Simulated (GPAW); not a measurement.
Two runs on BN (R3m).

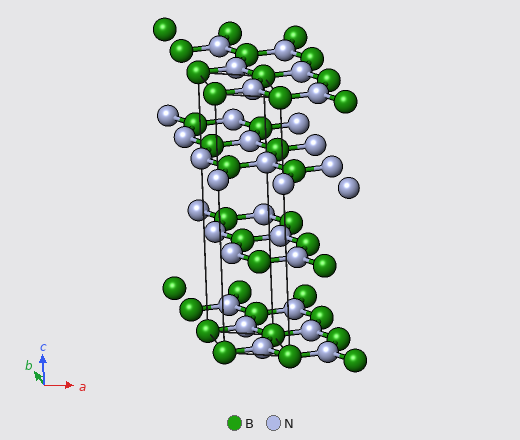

The structure (boron green, nitrogen light blue). Bonds to atoms that aren't drawn are left out. 2×3×1 conventional cells are drawn. Some periodic images of atoms are drawn too.

```cif
data_structure
_symmetry_space_group_name_H-M 'P 1'
_symmetry_Int_Tables_number 1
_cell_length_a 3.6693
_cell_length_b 3.6693
_cell_length_c 3.6693
_cell_angle_alpha 39.872
_cell_angle_beta 39.872
_cell_angle_gamma 39.872
_cell_volume 18.29
loop_
_atom_site_label
_atom_site_type_symbol
_atom_site_fract_x
_atom_site_fract_y
_atom_site_fract_z
_atom_site_occupancy
B1 B 0.99967 0.99967 0.99967 1
N2 N 0.33276 0.33276 0.33276 1
```

The cell and positions are those that the Materials Project relaxed with its own functionals (PBE, PBE+U or r2SCAN), kept fixed. This is not the form that BN usually takes at ambient conditions.

The first (GPAW, G0W0 on LDA, PAW, 8×8×8 mesh, 76 bands, screening to 150 eV, Godby-Needs plasmon pole) moved the gap on the mesh from 4.11 eV to 5.76 eV.

Question: What gap does the second give (GPAW, G0W0 with rALDA vertex on LDA, PAW, 8×8×8 mesh, 35 bands, screening to 90 eV, Godby-Needs plasmon pole)?

5.82 eV, that is +0.06 eV from the first. 

These stock PAW sets were not made for GW.

Measured cost of this study's runs, whether or not they are used above (GPAW, LDA, BN, 2 atoms, k-mesh 8×8×8, cutoff 600 eV), all on 4 MPI ranks of Intel Xeon Platinum 8488C (Sapphire Rapids), shared host:

| run | bands | screening cutoff | frequencies | wall time |
| --- | --- | --- | --- | --- |
| states at fixed density | 86 | – | – | 10 s |
| GW | 76 | 150 eV | plasmon pole | 10 min |
| GW | 35 | 90 eV | plasmon pole | 3.4 min |

Each time is that of one step. Some steps read the files of earlier runs, which need not all be listed here.

[Paths, hosts, dates, memory and timing lines, banners, echoed tables and standing remarks are left out of the program output.]

[Logs are printed without paths, hosts, clocks, repeated set-up lines and the standing remarks that a program may print on its own settings, such as how far it seeks lower states.]

[Runs of the session that timed out or met a known fault of the program may be left out.]

[Hosts, paths, dates, database ids (printed as entryN), source tags and the programs' standing remarks are cut or masked in the printed files.]
